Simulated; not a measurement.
## Single-point calculation, with input and output: YRhB₂

YRhB₂ (4 atoms in the cell), computed with DFT PBE, scalar-relativistic, plane waves, PAW, no spin polarisation.

The structure was made by swapping elements on the sites of another compound; it need not be a known phase. It belongs to a series of runs on one base structure; here: Mo replaced by Rh, lengths x 0.986, a random strain and shift of atoms within the space group. Figures and captions count atoms from 1; the log counts them from 0 in places.

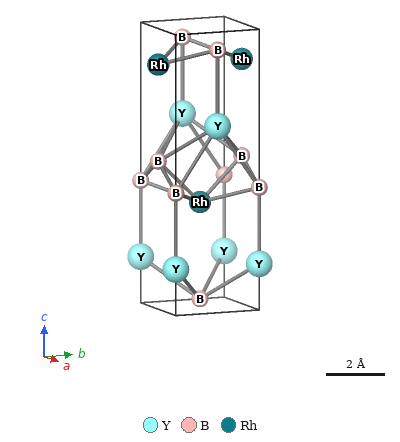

The input geometry (ball-and-stick view of the cell 2 times as large as that of the calculation, set on its symmetry axes, seen slightly off an axis). Near neighbours in the crystal (not all of them lie inside the picture): Y has 7 B at 2.58 to 2.74 Å; B has 2 B at 1.78 Å, 2 Rh at 2.19 Å and 4 Y at 2.58 Å; B has 2 B at 1.78 Å, 4 Rh at 2.29 Å and 3 Y at 2.68 to 2.74 Å; Rh has 6 B at 2.19 to 2.29 Å.

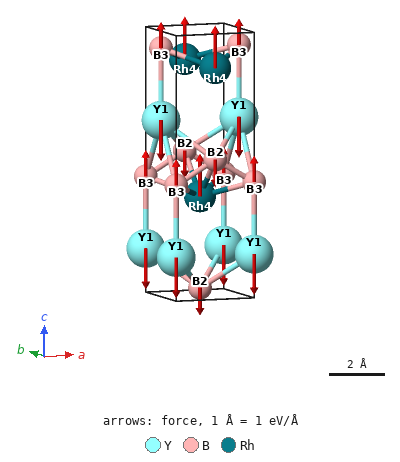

Forces on the atoms as red arrows (ball-and-stick view of the cell 2 times as large as that of the calculation, set on its symmetry axes, seen slightly off an axis; atoms are numbered from 1 in the order of the input). The largest act on Rh4 (1.58 eV/Å); Y1 (1.52 eV/Å); B2 (1.03 eV/Å); B3 (0.97 eV/Å). The geometry is not a stationary point of this energy.

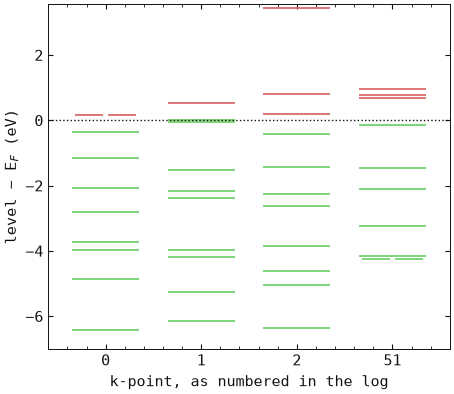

Kohn–Sham levels near the Fermi level (dotted) at the few k-points that the log prints; levels within 0.02 eV of each other stand side by side. The system is metallic on the full mesh.

These pictures come from the run below.

**Input file**
```yaml
crystal:
  lattice:
    - [3.0727503174, 0.0, 0.0]
    - [0.0, 1.5737711647, 4.9227995539]
    - [0.0, -1.5737711647, 4.9227995539]
  atoms:
    - { symbol: "Y", position: [0.0, 0.1646261028, 0.1646261028] }
    - { symbol: B, position: [0.5, 0.5271704168, 0.5271704168] }
    - { symbol: B, position: [0.0, 0.436433095, 0.436433095] }
    - { symbol: Rh, position: [0.5, 0.8717703854, 0.8717703854] }
basis:
  ecutwfc: 420
kpoints:
  mp_grid: { grid: [6, 6, 6] }
hamiltonian:
  xc: pbe
scf:
  occupations: { method: gaussian, width: 0.1 }
output:
  forces: true
  stress: true
  eigenvalues: true
```

Launched with:
```bash
dft run input.yaml --threads 1 --pin off --max-ram 1331MiB --backend cpu --events-out ev --progress --plain --runs-dir out
```

**The program's output**
```
Engine: dft, x86_64-unknown-linux-gnu
Pseudopotentials: kind: paw
Pseudopotential: Y, paw, valence charge 11, recommended cutoff 420 eV (normal), Y.paw
Pseudopotential: B, paw, valence charge 3, recommended cutoff 420 eV (normal), B.paw
Pseudopotential: Rh, paw, valence charge 17, recommended cutoff 420 eV (normal), Rh.paw
Functional definition: PBE
  parameter kappa = 0.804
  parameter beta = 0.06672455060314922
  exchange = pbe_x(kappa = kappa, mu = beta*pi^2/3)
  correlation = pbe_c(beta = beta)
Crystal: 4 atoms, lattice volume = 47.611 Å³
Basis set: ecut = 420 eV, 943 PW (Γ), exchange–correlation on 48×72×72 points (8 copies of the dense FFT grid, shifted against one another)
Bands: 21, of which v1, the nominal top of the filled ones, is band 17 counted from 1 (16 counted from 0)
Symmetry: 4 space group operations
Space group: Amm2 (ITA 38), of the structure as read, at distance tolerance 3.6e-5 Å
k-points: 52 of 216 (time reversal used)
Non-local potential: Y, projectors of the file, l = 0: 3, l = 1: 2, l = 2: 2, l = 3: 1
Non-local potential: B, projectors of the file, l = 0: 2, l = 1: 2, l = 2: 1
Non-local potential: Rh, projectors of the file, l = 0: 3, l = 1: 2, l = 2: 2, l = 3: 1
PAW form: soft (Blöchl's): semilocal exchange-correlation on the pseudo side does not see the compensation charge
PAW one-centre angular grid: Y, 590 points (default); XC on 64 Gauss nodes
PAW one-centre angular grid: B, 110 points (default); XC on 64 Gauss nodes
PAW one-centre angular grid: Rh, 590 points (default); XC on 64 Gauss nodes
Initial density: superposition of atomic densities (neutral atoms: chi_scale 0, normalization atom), corrected by the library's trained network
Initial wavefunctions: pseudopotential atomic-orbital guess
Functional: x = pbe(κ = 0.804, μ = 0.2195149727645171), c = pbe(β = 0.06672455060314922)
SCF iter   1: F=—  HF=-10564.788013 eV  |F-HF|=—  |Δ(HF+E_count)|=         —  Δρ=1.21e-2  dr2=2.96e-2  ethr=1.77e-3  ⟨swp⟩=5.5  Hψ=4518  notcnv=0
preconditioner: auto → Kerker (q_TF=auto, 2.579 Å⁻¹)  [metal: Δε(μ)=0.080 eV  Ē_g=11.082 eV  σ=0.100 eV  W_gap=0.41  n_scr=14 (ndim 8)  ℏωp=26.4 eV  f_vac=0.000  D(μ)=2.07/eV (n_scr^D=18)]
SCF iter   2: F=—  HF=-10564.783640 eV  |F-HF|=—  |Δ(HF+E_count)|=   4.37e-3  Δρ=5.70e-3  dr2=8.68e-3  ethr=8.71e-5  ⟨swp⟩=1.2  Hψ=1571  notcnv=0
SCF iter   3: F=—  HF=-10564.781773 eV  |F-HF|=—  |Δ(HF+E_count)|=   1.87e-3  Δρ=1.02e-3  dr2=4.51e-4  ethr=2.55e-5  ⟨swp⟩=2.6  Hψ=1862  notcnv=0
SCF iter   4: F=—  HF=-10564.781711 eV  |F-HF|=—  |Δ(HF+E_count)|=   6.19e-5  Δρ=2.66e-4  dr2=1.65e-5  ethr=1.33e-6  ⟨swp⟩=2.5  Hψ=1655  notcnv=0
SCF iter   5: F=—  HF=-10564.781713 eV  |F-HF|=—  |Δ(HF+E_count)|=   1.99e-6  Δρ=7.46e-5  dr2=1.73e-6  ethr=4.85e-8  ⟨swp⟩=2.5  Hψ=1973  notcnv=0
SCF iter   6: F=-10564.781713 eV  HF=-10564.781713 eV  |F-HF|=2.60e-8  |Δ(HF+E_count)|=   1.96e-7  Δρ=1.26e-5  dr2=8.01e-8  ethr=2.94e-10  ⟨swp⟩=3.1  Hψ=4847  notcnv=0
SCF 1 converged in 6 iterations: F = -10564.781713 eV  dr2 = 8.01e-8
  greatest PAW one-centre occupation: 1.000 electrons in one spin orbital (limit 2), on the Rh atom at site 3 (counted from 0), in its partial waves of l = 0
SCF converged after 6 iterations
Free energy (F): -10564.781713 eV
Harris-Foulkes:  -10564.781713 eV  (|F-HF|=2.60e-8)
Internal energy: -10564.770706 eV  (E = F + TS)
E sigma→0 (E₀):  -10564.776210 eV
Entropy (-TS):   -0.011006 eV (-2.752 meV/atom)
Fermi energy:    16.398578 eV
--- Per-component energies (eV) ---
  E_band       = -172.429007
  E_kinetic    = 984.938633
  E_local      = -2643.306640  (includes V_loc(G=0)·N_el)
  E_nonlocal   = 428.199136
  E_hartree    = 974.133360
  E_xc         = -463.778222
  E_vxc        = -559.773218  (∫ρ·V_xc dr)
  E_paw        = -6570.181307  (= ΣΔE_a)
  E_vpaw       = -330.756689  (= ΣTr[D̂ρ^β])
  E_aug_tail   = 0.000882  (compensation charges beyond the density's cutoff)
  E_ewald      = -3274.776548
  E_smearing   = -0.011006  (= −TS)
  E_closure    = 0.000000  (closes the sum)
  Σ components = -10564.781713   (vs F -10564.781713, Δ=0.00e0)
--- Forces (eV/Å), atoms counted from 1 ---
  atom   1  Y      0.00000000     0.00000000    -1.51788375
  atom   2  B      0.00000000     0.00000000    -1.03403676
  atom   3  B      0.00000000     0.00000000     0.97465617
  atom   4  Rh     0.00000000     0.00000000     1.57708434
  max |Σ_I F_I| component: 1.80e-4 eV/Å
--- Stress (GPa, compression-positive) ---
       13.957207       0.000000       0.000000
        0.000000      17.651445       0.000000
        0.000000       0.000000       9.292655
  P = ⅓ Tr σ = 13.6338 GPa (136.338 kbar)
--- Band table (eV; the first three rows and the last of 52) ---
  k-point 0: bands = ["-62.4947", "-30.5582", "-30.3296", "-30.3058", "-25.3697", "-5.5894", "-5.0382", "-4.9347", "4.4920", "9.9835", "11.5493", "12.4105", "12.6557", "13.5779", "14.3079", "15.2550", "16.0243", "16.5487", "16.5592", "20.5164", "20.7915"]
  k-point 1: bands = ["-62.4935", "-30.5799", "-30.3276", "-30.3034", "-25.3418", "-5.5549", "-5.3294", "-4.9088", "4.8732", "10.2513", "11.1498", "12.2176", "12.4223", "14.0276", "14.2199", "14.8752", "16.3467", "16.3948", "16.9394", "20.3801", "21.2197"]
  k-point 2: bands = ["-62.4910", "-30.6233", "-30.3235", "-30.2987", "-25.2855", "-5.8798", "-5.4686", "-4.8561", "5.6396", "10.0426", "11.3602", "11.7733", "12.5308", "13.7719", "14.1314", "14.9754", "15.9828", "16.5867", "17.1870", "19.8229", "21.2830"]
  k-point 51: bands = ["-62.4882", "-30.5479", "-30.4324", "-30.2954", "-25.2268", "-6.2079", "-5.4150", "-4.9025", "6.9691", "7.9493", "12.1480", "12.1523", "12.2522", "13.1512", "14.2809", "14.9258", "16.2613", "17.0792", "17.1764", "17.3548", "20.0088"]
```

**Results in brief**

```json
{"quantity": "outcome", "value": "converged"}
{"quantity": "space group (tolerance 0.01 Å)", "value": "Amm2 (38)"}
{"quantity": "electrons treated", "value": "34"}
{"quantity": "free energy", "value": "−10564.7817 eV"}
{"quantity": "Fermi energy", "value": "16.399 eV"}
{"quantity": "gap on the k-point mesh", "value": "none (metallic)"}
{"quantity": "pressure", "value": "13.63 GPa"}
{"quantity": "largest force (length of the vector)", "value": "1.577 eV/Å"}
{"quantity": "hardware", "value": "1 thread of an x86-64 CPU, shared host"}
{"quantity": "wall time", "value": "9.9 s"}
{"quantity": "peak memory", "value": "0.39 GiB"}
```
